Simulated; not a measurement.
# Density-of-states calculation of LaNi$_{2}$As$_{2}$ (part 1 of 2)

LaNi$_{2}$As$_{2}$ (disordered cell, 15 atoms in the cell), computed with DFT PBE, scalar-relativistic, plane waves, PAW, no spin polarisation.

The structure derives from a Materials Project entry. It belongs to a series of runs on one base structure; here: the glass on a finer mesh. Figures and captions count atoms from 1; the log counts them from 0 in places.

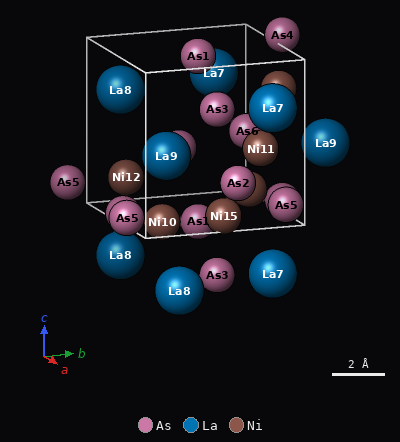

The input geometry (spheres-only view of the cell of the calculation, seen slightly off an axis; bonded neighbours outside the cell are drawn too; atoms are numbered from 1 in the order of the input). An atom can appear more than once, as a periodic image.

Results in brief

| quantity | value |
| --- | --- |
| outcome | converged |
| electrons treated | 231 |
| free energy | −82931.4813 eV |
| Fermi energy | 13.189 eV |
| gap on the k-point mesh | none (metallic) |
| pressure | 1.48 GPa |
| largest force (length of the vector) | 1.274 eV/Å |
| hardware | 8 threads of Arm Neoverse V2, 24 GiB of memory available, shared host |
| wall time | 24 s (CPU time 3.1 min) |
| peak memory | 2.1 GiB |

The run has no spin polarisation, so a magnetic state may lie lower.

Input
```yaml
crystal:
  lattice:
    - [6.5955422954, 0.0, 0.0]
    - [0.0, 6.5955422954, 0.0]
    - [0.0, 0.0, 6.5955422954]
  atoms:
    - { symbol: As, position: [0.5894023052, 0.4811689919, 0.9756039075] }
    - { symbol: As, position: [0.2017585005, 0.504775132, 0.3375615906] }
    - { symbol: As, position: [0.8746385688, 0.495765126, 0.7124486779] }
    - { symbol: As, position: [0.4662806522, 0.056650506, 0.0322951435] }
    - { symbol: As, position: [0.9813363656, 0.887853404, 0.1284444445] }
    - { symbol: As, position: [0.565329582, 0.7953362088, 0.4918771738] }
    - { symbol: La, position: [0.2460059374, 0.7079876999, 0.7834307112] }
    - { symbol: La, position: [0.1536664888, 0.155324299, 0.7048156941] }
    - { symbol: La, position: [0.6556091371, 0.257556756, 0.4042835387] }
    - { symbol: Ni, position: [0.8037043137, 0.1767898907, 0.0439082242] }
    - { symbol: Ni, position: [0.928848788, 0.7486996418, 0.4681027452] }
    - { symbol: Ni, position: [0.1663927904, 0.184951975, 0.1754422098] }
    - { symbol: Ni, position: [0.7043222089, -0.0546545601, 0.7677410515] }
    - { symbol: Ni, position: [0.6443176307, 0.7808474929, 0.1591372743] }
    - { symbol: Ni, position: [0.9489469821, 0.5091357034, 0.0842528382] }
basis:
  ecutwfc: 420
kpoints:
  mp_grid: { grid: [2, 2, 2] }
hamiltonian:
  xc: pbe
scf:
  occupations: { method: gaussian, width: 0.05 }
  n_extra_bands: 105
output:
  forces: true
  stress: true
  eigenvalues: true
  populations: true
  dos: { projected: true, de: 0.05 }
  bader: true
  write_density: true
  write_potential: true
  elf: true
  volumetric_format: npy
```

Launched with:
```bash
dft run input.yaml --threads 8 --pin off --max-ram 14336MiB --backend cpu --events-out ev --progress --plain --runs-dir out
```

Output
```
La: projections on atomic orbitals take those of the free atom [Kr 4d10] 4f0 5s2 5p6 5d1 6s2, of charge +0.00 (hamiltonian.pseudopotentials.projection_atoms); the dataset's partial waves leave at most 1.9e-5 of an orbital's norm unspanned inside its sphere
scf.n_extra_bands = 105 over 116 filled bands (N_el = 231.0): the run solves 221 bands
Engine: dft, aarch64-unknown-linux-gnu
Pseudopotentials: kind: paw
Pseudopotential: As, paw, valence charge 15, recommended cutoff 420 eV (normal), As.paw
Pseudopotential: La, paw, valence charge 11, recommended cutoff 420 eV (normal), La.paw
Pseudopotential: Ni, paw, valence charge 18, recommended cutoff 420 eV (normal), Ni.paw
Functional definition: PBE
  parameter kappa = 0.804
  parameter beta = 0.06672455060314922
  exchange = pbe_x(kappa = kappa, mu = beta*pi^2/3)
  correlation = pbe_c(beta = beta)
Crystal: 15 atoms, lattice volume = 286.914 Å³
Basis set: ecut = 420 eV, 5575 PW (Γ), exchange–correlation on 90×90×90 points (8 copies of the dense FFT grid, shifted against one another)
Bands: 221, of which v1, the nominal top of the filled ones, is band 116 counted from 1 (115 counted from 0)
Symmetry: 1 space group operations
Space group: P1 (ITA 1), of the structure as read, at distance tolerance 6.6e-5 Å
k-points: 8
Non-local potential: As, projectors of the file, l = 0: 2, l = 1: 2, l = 2: 3, l = 3: 1
Non-local potential: La, projectors of the file, l = 0: 3, l = 1: 2, l = 2: 2, l = 3: 3
Non-local potential: Ni, projectors of the file, l = 0: 3, l = 1: 2, l = 2: 3, l = 3: 1
PAW form: soft (Blöchl's): semilocal exchange-correlation on the pseudo side does not see the compensation charge
PAW one-centre angular grid: As, 590 points (default); XC on 64 Gauss nodes
PAW one-centre angular grid: La, 590 points (default); XC on 64 Gauss nodes
PAW one-centre angular grid: Ni, 590 points (default); XC on 64 Gauss nodes
Initial density: superposition of atomic densities (neutral atoms: chi_scale 0, normalization atom), corrected by the library's trained network
Initial wavefunctions: pseudopotential atomic-orbital guess
Functional: x = pbe(κ = 0.804, μ = 0.2195149727645171), c = pbe(β = 0.06672455060314922)
SCF iter   1: F=—  HF=-82931.498786 eV  |F-HF|=—  |Δ(HF+E_count)|=         —  Δρ=7.80e-3  dr2=1.71e-1  ethr=1.77e-3  ⟨swp⟩=5.0  Hψ=6567  notcnv=0  defer=472
preconditioner: auto → Kerker (q_TF=auto, 2.631 Å⁻¹)  [metal: Δε(μ)=0.023 eV  Ē_g=14.165 eV  σ=0.050 eV  W_gap=0.25  n_scr=80 (ndim 8)  ℏωp=23.7 eV  f_vac=0.005  D(μ)=11.98/eV (n_scr^D=92)]
SCF iter   2: F=—  HF=-82931.487039 eV  |F-HF|=—  |Δ(HF+E_count)|=   1.17e-2  Δρ=3.75e-3  dr2=5.87e-2  ethr=7.41e-5  ⟨swp⟩=2.0  Hψ=2082  notcnv=0  defer=647
SCF iter   3: F=—  HF=-82931.482081 eV  |F-HF|=—  |Δ(HF+E_count)|=   4.96e-3  Δρ=9.16e-4  dr2=6.23e-3  ethr=2.54e-5  ⟨swp⟩=2.0  Hψ=1359  notcnv=0  defer=647
SCF iter   4: F=—  HF=-82931.481528 eV  |F-HF|=—  |Δ(HF+E_count)|=   5.53e-4  Δρ=3.62e-4  dr2=5.00e-4  ethr=2.70e-6  ⟨swp⟩=2.0  Hψ=1804  notcnv=0  defer=647
SCF iter   5: F=—  HF=-82931.481442 eV  |F-HF|=—  |Δ(HF+E_count)|=   8.57e-5  Δρ=1.16e-4  dr2=9.35e-5  ethr=2.16e-7  ⟨swp⟩=2.0  Hψ=1724  notcnv=0  defer=647
SCF iter   6: F=—  HF=-82931.481309 eV  |F-HF|=—  |Δ(HF+E_count)|=   1.33e-4  Δρ=6.64e-5  dr2=2.03e-5  ethr=4.05e-8  ⟨swp⟩=2.0  Hψ=1770  notcnv=0  defer=647
SCF iter   7: F=—  HF=-82931.481307 eV  |F-HF|=—  |Δ(HF+E_count)|=   1.69e-6  Δρ=2.53e-5  dr2=3.61e-6  ethr=8.79e-9  ⟨swp⟩=2.0  Hψ=1930  notcnv=0  defer=681
SCF iter   8: F=—  HF=-82931.481307 eV  |F-HF|=—  |Δ(HF+E_count)|=   2.90e-7  Δρ=1.15e-5  dr2=5.00e-7  ethr=1.56e-9  ⟨swp⟩=2.0  Hψ=1724  notcnv=0  defer=681
SCF iter   9: F=—  HF=-82931.481307 eV  |F-HF|=—  |Δ(HF+E_count)|=   1.21e-8  Δρ=6.01e-6  dr2=1.31e-7  ethr=4.33e-11  ⟨swp⟩=18.9  Hψ=15790  notcnv=0
SCF iter  10: F=-82931.481307 eV  HF=-82931.481307 eV  |F-HF|=1.51e-8  |Δ(HF+E_count)|=   2.14e-9  Δρ=2.35e-6  dr2=2.00e-8  ethr=4.33e-11  ⟨swp⟩=9.0  Hψ=7673  notcnv=0
SCF 1 converged in 10 iterations: F = -82931.481307 eV  dr2 = 2.00e-8
  greatest PAW one-centre occupation: 1.001 electrons in one spin orbital (limit 2), on the Ni atom at site 12 (counted from 0), in its partial waves of l = 1
```

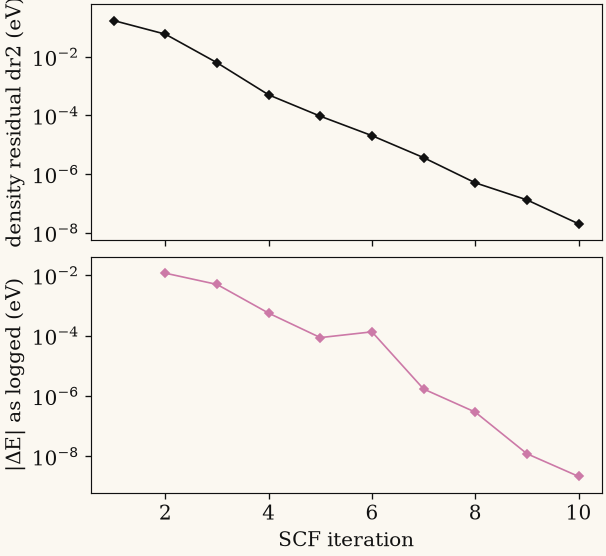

Convergence of the self-consistent field: density residual dr2 and size of the energy change against the SCF iteration. The residual falls at every step.

```
SCF converged after 10 iterations
Free energy (F): -82931.481307 eV
Harris-Foulkes:  -82931.481307 eV  (|F-HF|=1.51e-8)
Internal energy: -82931.465976 eV  (E = F + TS)
E sigma→0 (E₀):  -82931.473641 eV
Entropy (-TS):   -0.015331 eV (-1.022 meV/atom)
Fermi energy:    13.188605 eV
--- Per-component energies (eV) ---
  E_band       = -3438.327762
  E_kinetic    = 2908.960766
  E_local      = -42948.238320  (includes V_loc(G=0)·N_el)
  E_nonlocal   = 108.478269
  E_hartree    = 20037.346357
  E_xc         = -1404.214075
  E_vxc        = -1577.573427  (∫ρ·V_xc dr)
  E_paw        = -37069.578401  (= ΣΔE_a)
  E_vpaw       = -2004.638780  (= ΣTr[D̂ρ^β])
  E_aug_tail   = 0.003210  (compensation charges beyond the density's cutoff)
  E_ewald      = -24564.223781
  E_smearing   = -0.015331  (= −TS)
  E_closure    = 0.000000  (closes the sum)
  Σ components = -82931.481307   (vs F -82931.481307, Δ=0.00e0)
--- Forces (eV/Å), atoms counted from 1 ---
  atom   1  As     0.24364771    -0.02733452    -0.24895804
  atom   2  As    -0.34184597    -0.42186512     0.10351764
  atom   3  As    -0.19961006    -0.35299395     0.44453580
  atom   4  As    -0.11547390    -0.60525427    -0.45681454
  atom   5  As     0.00400576    -0.14418392     0.11921855
  atom   6  As     0.13154846     0.03142025    -0.09859681
  atom   7  La     0.86568192    -0.46438683     0.81060346
  atom   8  La    -0.50982620     0.24793498    -0.18499319
  atom   9  La    -0.37096702     0.25574027     0.31268274
  atom  10  Ni    -0.02101522     0.34110832    -0.35075032
  atom  11  Ni    -0.14632598     0.22477907    -0.45594806
  atom  12  Ni    -0.01136350     0.42249856     0.14492211
  atom  13  Ni     0.21841839    -0.22848324     0.22894240
  atom  14  Ni     0.22593180     0.24775569    -0.36708319
  atom  15  Ni     0.02718301     0.47330408    -0.00128893
  max |Σ_I F_I| component: 3.94e-5 eV/Å
--- Stress (GPa, compression-positive) ---
        1.621084       1.792820       0.395723
        1.792820       2.514296      -0.918798
        0.395722      -0.918799       0.300166
  P = ⅓ Tr σ = 1.4785 GPa (14.785 kbar)
--- Band table (eV; the first three rows and the last of 8) ---
  k-point 0: bands = ["-90.0370", "-90.0295", "-89.9666", "-89.8517", "-89.7604", "-89.4882", "-50.5688", "-50.5229", "-50.5173", "-50.4851", "-50.4806", "-50.4621", "-50.3891", "-50.3628", "-50.3598", "-50.3178", "-50.2839", "-50.1929", "-50.1445", "-50.1116", "-50.0880", "-49.9688", "-49.9441", "-49.6852", "-22.6880", "-22.6705", "-22.6249", "-22.5868", "-22.5800", "-22.5770", "-22.5672", "-22.5667", "-22.5437", "-22.5372", "-22.4742", "-22.4686", "-22.4536", "-22.4164", "-22.4132", "-22.3886",
      "-22.3772", "-22.3695", "-22.3387", "-22.3332", "-22.3141", "-22.3077", "-22.2628", "-22.2511", "-22.2386", "-22.2252", "-22.2211", "-22.2119", "-22.1864", "-22.1838", "-19.6600", "-19.4004", "-19.0832", "-4.4293", "-3.6078", "-3.4864", "-3.3644", "-3.2115", "-3.1778", "-3.0527", "-2.9875", "-2.3441", "0.3440", "1.6698", "2.1638", "2.4230", "2.6625", "3.4361", "7.4020", "7.8441", "8.1525", "8.3916", "8.4539", "8.9464", "9.1603", "9.3512",
      "9.5366", "9.6236", "9.9484", "10.0416", "10.1952", "10.2842", "10.4285", "10.4644", "10.6727", "10.7544", "10.8418", "10.9266", "11.0153", "11.0423", "11.1927", "11.2934", "11.3635", "11.4121", "11.4780", "11.5666", "11.6654", "11.7361", "11.7574", "11.8961", "11.9223", "11.9697", "11.9805", "12.1068", "12.1750", "12.2980", "12.3571", "12.4674", "12.5802", "12.6601", "12.7116", "13.0973", "13.7257", "13.8214", "14.1827", "14.3543",
      "14.6625", "14.6968", "14.7612", "14.8885", "14.9277", "15.0234", "15.1272", "15.1520", "15.2677", "15.2761", "15.3414", "15.3863", "15.4035", "15.4354", "15.4647", "15.5379", "15.5771", "15.6203", "15.6525", "15.7036", "15.7713", "15.7909", "15.8080", "15.9191", "16.0548", "16.1482", "16.3149", "16.6096", "16.6892", "16.7478", "16.9236", "17.1538", "17.4648", "17.6980", "17.8021", "17.8926", "18.0063", "18.3913", "18.8503", "19.1612",
      "19.3104", "19.5724", "19.9750", "20.0465", "20.2427", "20.5696", "21.0561", "21.1760", "21.4466", "21.7424", "22.0123", "22.2870", "22.4417", "22.5297", "22.8623", "22.9366", "23.1624", "23.2857", "23.4641", "23.7683", "23.8584", "24.0708", "24.3172", "24.5973", "24.8574", "24.9807", "25.2413", "25.7160", "25.9539", "26.1255", "26.4362", "26.5606", "26.6906", "26.9169", "27.2572", "27.6035", "27.8675", "28.0588", "28.5521", "28.5579",
      "28.8332", "28.9429", "29.3132", "29.3714", "29.5753", "29.7362", "30.2983", "30.6413", "30.9415", "31.0231", "31.1886", "31.3218", "31.4482", "31.6530", "31.8478", "32.1419", "32.2316", "32.4625", "32.7304", "32.8876", "33.0742"]
```
